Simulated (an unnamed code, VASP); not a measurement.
## Al2O3 in two plane-wave programs

One calculation is typed for both programs; each brings its own data sets and cutoff. How far apart do they land?

Calculated with the unnamed code; plane waves, with VASP 6.6.1 beside it; single point at r2SCAN with rVV10 and single point at r2SCAN.

**1. Set-up**

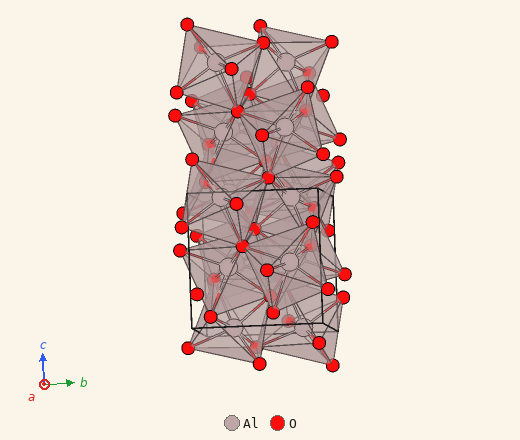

The starting structure, seen slightly off an axis (aluminium light grey, oxygen red). 1×1×2 cells are drawn. Bonds to atoms that aren't drawn are left out. Some periodic images of atoms are drawn too.

**2. VASP: single point, r2SCAN with rVV10**

With cell and atoms fixed, the geometry can't cause a difference; cores, projectors, grids and the points listed under the comparison can.

Lines of VASP's logs that name or quote its potential files are left out.

INCAR

```
SYSTEM = Al2O3
PREC = Accurate
ENCUT = 520
EDIFF = 1E-06
NELM = 100
ISMEAR = 0
SIGMA = 0.02
LREAL = .FALSE.
ALGO = Normal
METAGGA = R2SCAN
LUSE_VDW = .TRUE.
IVDW_NL = 2
BPARAM = 11.95
CPARAM = 0.0093
LASPH = .TRUE.
NBANDS = 68
LORBIT = 11
LWAVE = .FALSE.
LCHARG = .FALSE.
KPAR = 4
```

POSCAR

```
Al2O3
1.0
    6.9646647024      0.0000000000      0.0000000000
    0.0000000000      4.7752192513      0.0000000000
    0.0000000000      0.0000000000      4.9084723627
Al O
8 12
Direct
    0.3902388314      0.2522103774      0.0315290416
    0.6097611686      0.2522103774      0.4684709584
    0.1097611686      0.2477896226      0.5315290416
    0.8902388314      0.2477896226      0.9684709584
    0.6097611686      0.7477896226      0.9684709584
    0.3902388314      0.7477896226      0.5315290416
    0.8902388314      0.7522103774      0.4684709584
    0.1097611686      0.7522103774      0.0315290416
    0.6537845664      0.1074009749      0.1023051466
    0.3462154336      0.1074009749      0.3976948534
    0.8462154336      0.3925990251      0.6023051466
    0.1537845664      0.3925990251      0.8976948534
    0.3462154336      0.8925990251      0.8976948534
    0.6537845664      0.8925990251      0.6023051466
    0.1537845664      0.6074009749      0.3976948534
    0.8462154336      0.6074009749      0.1023051466
    0.0000000000      0.0496203017      0.2500000000
    0.5000000000      0.4503796983      0.7500000000
    0.0000000000      0.9503796983      0.7500000000
    0.5000000000      0.5496203017      0.2500000000
```

KPOINTS

```
Automatic mesh
0
Gamma
4 5 5
0 0 0
```

PAW data sets: Al and O (LDA family, release 64).

Command:

```console
$ mpirun -np 4 vasp_std
```

Numbers of over 12 decimals in the logs are rounded to 6 here.

Output:

```text
[banner, memory and clock lines left out]
running    4 mpi-ranks, on    1 nodes
 distrk:  each k-point on    1 cores,    4 groups
 distr:  one band on    1 cores,    1 groups

 POSCAR found type information on POSCAR AlO
 POSCAR found :  2 types and      20 ions
|                                                                             |
|               ----> ADVICE to this user running VASP <----                  |
|                                                                             |
|     You have switched on vdW-DFT.                                           |
|     This routine was written and supplied by Jiri Klimes. We recommend      |
|     that you carefully read and cite the following publications:            |
|       J. Klimes, D.R. Bowler, A. Michelides                                 |
|          J. Phys.: Cond Matt. 22 022201 (2010)                              |
|       J. Klimes, D.R. Bowler, A. Michelides                                 |
|          Phys. Rev. B. 83, 195131 (2011)                                    |
|     and references therein.                                                 |
|                                                                             |

|                                                                             |
|               ----> ADVICE to this user running VASP <----                  |
|                                                                             |
|     You have a (more or less) 'large supercell' and for larger cells it     |
|     might be more efficient to use real-space projection operators.         |
|     Therefore, try LREAL= Auto in the INCAR file.                           |
|     Mind: For very accurate calculation, you might also keep the            |
|     reciprocal projection scheme (i.e. LREAL=.FALSE.).                      |
|                                                                             |

|                                                                             |
|               ----> ADVICE to this user running VASP <----                  |
|                                                                             |
|     You enforced a specific xc type in the INCAR file but a different       |
|     [... a line on the potential file left out ...]
|     I HOPE YOU KNOW WHAT YOU ARE DOING!                                     |
|                                                                             |

 LDA part: xc-table for (None), standard interpolation
 POSCAR, INCAR and KPOINTS ok, starting setup
 FFT: planning ... GRIDC
 FFT: planning ... GRID_SOFT
 FFT: planning ... GRID
 WAVECAR not read
 entering main loop
       N       E                     dE             d eps       ncg     rms          rms(c)
Total rVV10 correction in eV:      1.8835181   113.7546161
Total rVV10 correction in eV:      1.8835181   113.7546161
Total rVV10 correction in eV:      1.8835181   113.7546161
Total rVV10 correction in eV:      1.8835181   113.7546161
DAV:   1     0.335216859870E+02    0.33522E+02   -0.52540E+04  3672   0.140E+03
DAV:   2    -0.586543428759E+03   -0.62007E+03   -0.60136E+03  4468   0.311E+02
DAV:   3    -0.615020084440E+03   -0.28477E+02   -0.28348E+02  4544   0.668E+01
DAV:   4    -0.615231376077E+03   -0.21129E+00   -0.21106E+00  4528   0.660E+00
DAV:   5    -0.615233319330E+03   -0.19433E-02   -0.19427E-02  4440   0.616E-01    0.271E+01
Total rVV10 correction in eV:      2.1295124   113.7546155
Total rVV10 correction in eV:      2.1295124   113.7546155
Total rVV10 correction in eV:      2.1295124   113.7546155
Total rVV10 correction in eV:      2.1295124   113.7546155
DAV:   6    -0.570188906268E+03    0.45044E+02   -0.40479E+01  4360   0.236E+01    0.119E+01
Total rVV10 correction in eV:      2.2302692   113.7546156
Total rVV10 correction in eV:      2.2302692   113.7546156
Total rVV10 correction in eV:      2.2302692   113.7546156
Total rVV10 correction in eV:      2.2302692   113.7546156
DAV:   7    -0.570834073419E+03   -0.64517E+00   -0.48229E+00  4512   0.857E+00    0.622E+00
Total rVV10 correction in eV:      2.2861782   113.7546156
Total rVV10 correction in eV:      2.2861782   113.7546156
Total rVV10 correction in eV:      2.2861782   113.7546156
Total rVV10 correction in eV:      2.2861782   113.7546156
DAV:   8    -0.570950905299E+03   -0.11683E+00   -0.39345E-01  4164   0.321E+00    0.108E+00
Total rVV10 correction in eV:      2.3215943   113.7546156
Total rVV10 correction in eV:      2.3215943   113.7546156
Total rVV10 correction in eV:      2.3215943   113.7546156
Total rVV10 correction in eV:      2.3215943   113.7546156
DAV:   9    -0.570935662161E+03    0.15243E-01   -0.15934E-01  4528   0.152E+00    0.487E-01
Total rVV10 correction in eV:      2.3202356   113.7546156
Total rVV10 correction in eV:      2.3202356   113.7546156
Total rVV10 correction in eV:      2.3202356   113.7546156
Total rVV10 correction in eV:      2.3202356   113.7546156
DAV:  10    -0.570935086621E+03    0.57554E-03   -0.13056E-02  4348   0.478E-01    0.872E-02
Total rVV10 correction in eV:      2.3227755   113.7546156
Total rVV10 correction in eV:      2.3227755   113.7546156
Total rVV10 correction in eV:      2.3227755   113.7546156
Total rVV10 correction in eV:      2.3227755   113.7546156
DAV:  11    -0.570934977392E+03    0.10923E-03   -0.76217E-04  4224   0.117E-01    0.288E-02
Total rVV10 correction in eV:      2.3228791   113.7546156
Total rVV10 correction in eV:      2.3228791   113.7546156
Total rVV10 correction in eV:      2.3228791   113.7546156
Total rVV10 correction in eV:      2.3228791   113.7546156
DAV:  12    -0.570934964544E+03    0.12848E-04   -0.42393E-05  4540   0.350E-02    0.119E-02
Total rVV10 correction in eV:      2.3229379   113.7546156
Total rVV10 correction in eV:      2.3229379   113.7546156
Total rVV10 correction in eV:      2.3229379   113.7546156
Total rVV10 correction in eV:      2.3229379   113.7546156
DAV:  13    -0.570934963047E+03    0.14969E-05   -0.37688E-06  3560   0.102E-02    0.707E-03
Total rVV10 correction in eV:      2.3229625   113.7546156
Total rVV10 correction in eV:      2.3229625   113.7546156
Total rVV10 correction in eV:      2.3229625   113.7546156
Total rVV10 correction in eV:      2.3229625   113.7546156
DAV:  14    -0.570934957983E+03    0.50645E-05   -0.42865E-06  3724   0.113E-02    0.282E-03
Total rVV10 correction in eV:      2.3229571   113.7546156
Total rVV10 correction in eV:      2.3229571   113.7546156
Total rVV10 correction in eV:      2.3229571   113.7546156
Total rVV10 correction in eV:      2.3229571   113.7546156
DAV:  15    -0.570934956942E+03    0.10409E-05   -0.47708E-07  2256   0.423E-03    0.145E-03
Total rVV10 correction in eV:      2.3229627   113.7546156
Total rVV10 correction in eV:      2.3229627   113.7546156
Total rVV10 correction in eV:      2.3229627   113.7546156
Total rVV10 correction in eV:      2.3229627   113.7546156
DAV:  16    -0.570934956397E+03    0.54432E-06   -0.30654E-07  2196   0.272E-03
Total rVV10 correction in eV:      2.3229658   113.7546156
Total rVV10 correction in eV:      2.3229658   113.7546156
Total rVV10 correction in eV:      2.3229658   113.7546156
Total rVV10 correction in eV:      2.3229658   113.7546156
Total rVV10 correction in eV:      2.3229644   113.7546156
Total rVV10 correction in eV:      2.3229644   113.7546156
Total rVV10 correction in eV:      2.3229644   113.7546156
Total rVV10 correction in eV:      2.3229644   113.7546156
   1 F= -.57093496E+03 E0= -.57093496E+03  d E =-.650379E-28
```

Hardware: 4 MPI ranks of Intel Xeon Platinum 8488C (Sapphire Rapids), shared host.

OUTCAR, selected parts (step 2):

```text
ion  position               nearest neighbor table
   1  0.390  0.252  0.032-  18 1.84  13 1.86  12 1.90  20 1.94  10 1.95   9 1.99   2 2.63   5 2.83
                             5 2.87   8 3.08   8 3.08   3 3.14   3 3.14   2 3.16
   2  0.610  0.252  0.468-  18 1.84  14 1.86  11 1.90  20 1.94   9 1.95  10 1.99   1 2.63   6 2.83
                             6 2.87   7 3.08   7 3.08   4 3.14   4 3.14   1 3.16
   3  0.110  0.248  0.532-  17 1.84  15 1.86  10 1.90  19 1.94  12 1.95  11 1.99   4 2.63   7 2.83
                             7 2.87   6 3.08   6 3.08   1 3.14   1 3.14   4 3.16
   4  0.890  0.248  0.968-  17 1.84  16 1.86   9 1.90  19 1.94  11 1.95  12 1.99   3 2.63   8 2.83
                             8 2.87   5 3.08   5 3.08   2 3.14   2 3.14   3 3.16
   5  0.610  0.748  0.968-  20 1.84   9 1.86  16 1.90  18 1.94  14 1.95  13 1.99   6 2.63   1 2.83
                             1 2.87   4 3.08   4 3.08   7 3.14   7 3.14   6 3.16
   6  0.390  0.748  0.532-  20 1.84  10 1.86  15 1.90  18 1.94  13 1.95  14 1.99   5 2.63   2 2.83
                             2 2.87   3 3.08   3 3.08   8 3.14   8 3.14   5 3.16
   7  0.890  0.752  0.468-  19 1.84  11 1.86  14 1.90  17 1.94  16 1.95  15 1.99   8 2.63   3 2.83
                             3 2.87   2 3.08   2 3.08   5 3.14   5 3.14   8 3.16
   8  0.110  0.752  0.032-  19 1.84  12 1.86  13 1.90  17 1.94  15 1.95  16 1.99   7 2.63   4 2.83
                             4 2.87   1 3.08   1 3.08   6 3.14   6 3.14   7 3.16
   9  0.654  0.107  0.102-   5 1.86   4 1.90   2 1.95   1 1.99
  10  0.346  0.107  0.398-   6 1.86   3 1.90   1 1.95   2 1.99
  11  0.846  0.393  0.602-   7 1.86   2 1.90   4 1.95   3 1.99
  12  0.154  0.393  0.898-   8 1.86   1 1.90   3 1.95   4 1.99
  13  0.346  0.893  0.898-   1 1.86   8 1.90   6 1.95   5 1.99
  14  0.654  0.893  0.602-   2 1.86   7 1.90   5 1.95   6 1.99
  15  0.154  0.607  0.398-   3 1.86   6 1.90   8 1.95   7 1.99
  16  0.846  0.607  0.102-   4 1.86   5 1.90   7 1.95   8 1.99
  17  0.000  0.050  0.250-   3 1.84   4 1.84   7 1.94   8 1.94
  18  0.500  0.450  0.750-   1 1.84   2 1.84   5 1.94   6 1.94
  19  0.000  0.950  0.750-   7 1.84   8 1.84   3 1.94   4 1.94
  20  0.500  0.550  0.250-   5 1.84   6 1.84   1 1.94   2 1.94

  LATTYP: Found a simple orthorhombic cell.
 ALAT       =     4.7752192513
 B/A-ratio  =     1.0279051295
 C/A-ratio  =     1.4585015548

 Subroutine GETGRP returns: Found  8 space group operations
 (whereof  2 operations were pure point group operations)

The static configuration has the point symmetry S_2 .
 The point group associated with its full space group is D_2h.

 Found     27 irreducible k-points:

   k-points           NKPTS =     27   k-points in BZ     NKDIM =     27   number of bands    NBANDS=     68

   dimension x,y,z NGX =    54 NGY =   36 NGZ =   40
   dimension x,y,z NGXF=   108 NGYF=   72 NGZF=   80

   ENCUT  =  520.0 eV  38.22 Ry    6.18 a.u.  12.95  8.88  9.13*2*pi/ulx,y,z

   NELECT =      96.0000    total number of electrons

 k-points in reciprocal lattice and weights: Automatic mesh
   0.00000000  0.00000000  0.00000000       0.010
   0.25000000  0.00000000  0.00000000       0.020
   0.50000000  0.00000000  0.00000000       0.010
   0.00000000  0.20000000  0.00000000       0.020
   0.25000000  0.20000000  0.00000000       0.040
   0.50000000  0.20000000  0.00000000       0.020
   0.00000000  0.40000000  0.00000000       0.020
   0.25000000  0.40000000  0.00000000       0.040
   0.50000000  0.40000000  0.00000000       0.020
[...]
0.25000000  0.40000000  0.40000000       0.080
   0.50000000  0.40000000  0.40000000       0.040

 average (electrostatic) potential at core
       1 -71.8304       2 -71.8304       3 -71.8304       4 -71.8304       5 -71.8304
       6 -71.8304       7 -71.8304       8 -71.8304       9 -70.7901      10 -70.7901
      11 -70.7901      12 -70.7901      13 -70.7901      14 -70.7901      15 -70.7901
      16 -70.7901      17 -70.6327      18 -70.6327      19 -70.6327      20 -70.6327

 E-fermi :   6.6725

 k-point     1 :       0.0000    0.0000    0.0000
  band No.  band energies     occupation
    ...
     44       5.9310      2.00000
     45       5.9311      2.00000
     46       6.3281      2.00000
     47       6.3534      2.00000
     48       6.5231      2.00000
     49      13.2638      0.00000
     50      15.9182      0.00000
     51      16.4649      0.00000
     52      16.6482      0.00000
     53      17.5129      0.00000
    ...

 k-point     2 :       0.2500    0.0000    0.0000
  band No.  band energies     occupation
    ...
     44       6.0241      2.00000
     45       6.1803      2.00000
     46       6.2004      2.00000
     47       6.2800      2.00000
     48       6.3332      2.00000
     49      13.7222      0.00000
     50      15.8608      0.00000
     51      16.2627      0.00000
     52      17.0069      0.00000
     53      17.5542      0.00000
    ...

 k-point     3 :       0.5000    0.0000    0.0000
  band No.  band energies     occupation
    ...
     44       5.8710      2.00000
     45       6.1839      2.00000
     46       6.1839      2.00000
     47       6.3630      2.00000
     48       6.3630      2.00000
     49      14.7619      0.00000
     50      14.7619      0.00000
     51      17.1434      0.00000
     52      17.1434      0.00000
     53      17.6854      0.00000
    ...

  Total        2.9432485      2.2048278      2.4880140      0.0000000     -0.0000000      0.0000000
  in kB       28.8866804     21.6394077     24.4187550      0.0000000     -0.0000000      0.0000000
  external PRESSURE =      24.9816144 kB  Pullay stress =       0.0000000 kB

  energy-cutoff  :      520.00
  volume of cell :      163.24
      direct lattice vectors                 reciprocal lattice vectors
     6.964664702  0.000000000  0.000000000     0.143581930  0.000000000  0.000000000
     0.000000000  4.775219251  0.000000000     0.000000000  0.209414468  0.000000000
     0.000000000  0.000000000  4.908472363     0.000000000  0.000000000  0.203729374

 POSITION                                       TOTAL-FORCE (eV/Angst)
 -----------------------------------------------------------------------------------
      2.71788      1.20436      0.15476         0.040112      0.004954     -0.010160
      4.24678      1.20436      2.29948        -0.040112      0.004954      0.010160
      0.76445      1.18325      2.60900        -0.040112     -0.004954     -0.010160
      6.20021      1.18325      4.75371         0.040112     -0.004954      0.010160
      4.24678      3.57086      4.75371        -0.040112     -0.004954      0.010160
      2.71788      3.57086      2.60900         0.040112     -0.004954     -0.010160
      6.20021      3.59197      2.29948         0.040112      0.004954      0.010160
      0.76445      3.59197      0.15476        -0.040112      0.004954     -0.010160
      4.55339      0.51286      0.50216         0.058585     -0.023356     -0.024776
      2.41127      0.51286      1.95207        -0.058585     -0.023356      0.024776
      5.89361      1.87475      2.95640        -0.058585      0.023356     -0.024776
      1.07106      1.87475      4.40631         0.058585      0.023356      0.024776
      2.41127      4.26236      4.40631        -0.058585      0.023356      0.024776
      4.55339      4.26236      2.95640         0.058585      0.023356     -0.024776
      1.07106      2.90047      1.95207         0.058585     -0.023356      0.024776
      5.89361      2.90047      0.50216        -0.058585     -0.023356     -0.024776
      0.00000      0.23695      1.22712        -0.000000      0.072924      0.000000
      3.48233      2.15066      3.68135        -0.000000     -0.072924      0.000000
      0.00000      4.53827      3.68135        -0.000000     -0.072924      0.000000
      3.48233      2.62456      1.22712        -0.000000      0.072924      0.000000
 -----------------------------------------------------------------------------------
    total drift:                               -0.000000      0.000000      0.000000

  FREE ENERGIE OF THE ION-ELECTRON SYSTEM (eV)
  ---------------------------------------------------
  free  energy   TOTEN  =      -570.9349563973 eV

  energy  without entropy=     -570.9349563973  energy(sigma->0) =     -570.93495640

 total charge
# of ion       s       p       d       tot
------------------------------------------
    1        0.311   0.406   0.000   0.717
    2        0.311   0.406   0.000   0.717
    3        0.311   0.406   0.000   0.717
    4        0.311   0.406   0.000   0.717
    5        0.311   0.406   0.000   0.717
    6        0.311   0.406   0.000   0.717
    7        0.311   0.406   0.000   0.717
    8        0.311   0.406   0.000   0.717
    9        1.555   3.664   0.000   5.220
   10        1.555   3.664   0.000   5.220
   11        1.555   3.664   0.000   5.220
   12        1.555   3.664   0.000   5.220
   13        1.555   3.664   0.000   5.220
   14        1.555   3.664   0.000   5.220
   15        1.555   3.664   0.000   5.220
   16        1.555   3.664   0.000   5.220
   17        1.560   3.705   0.000   5.265
   18        1.560   3.705   0.000   5.265
   19        1.560   3.705   0.000   5.265
   20        1.560   3.705   0.000   5.265
--------------------------------------------------
tot         21.172  47.386   0.000  68.557

[... 3 further parts left out ...]
```

The run ends at a pressure of 2.50 GPa, with forces up to 0.073 eV/Å.

(Part 1 of 2 ends here.)

[Lines on the potential files, build, host, timing and source positions are cut from VASP's logs without a mark.]

[Logs are printed without paths, hosts, clocks, repeated set-up lines and the standing remarks that a program may print on its own settings, such as how far it seeks lower states.]

[Hosts, paths, dates, database ids (printed as entryN), source tags and the programs' standing remarks are cut or masked in the printed files.]
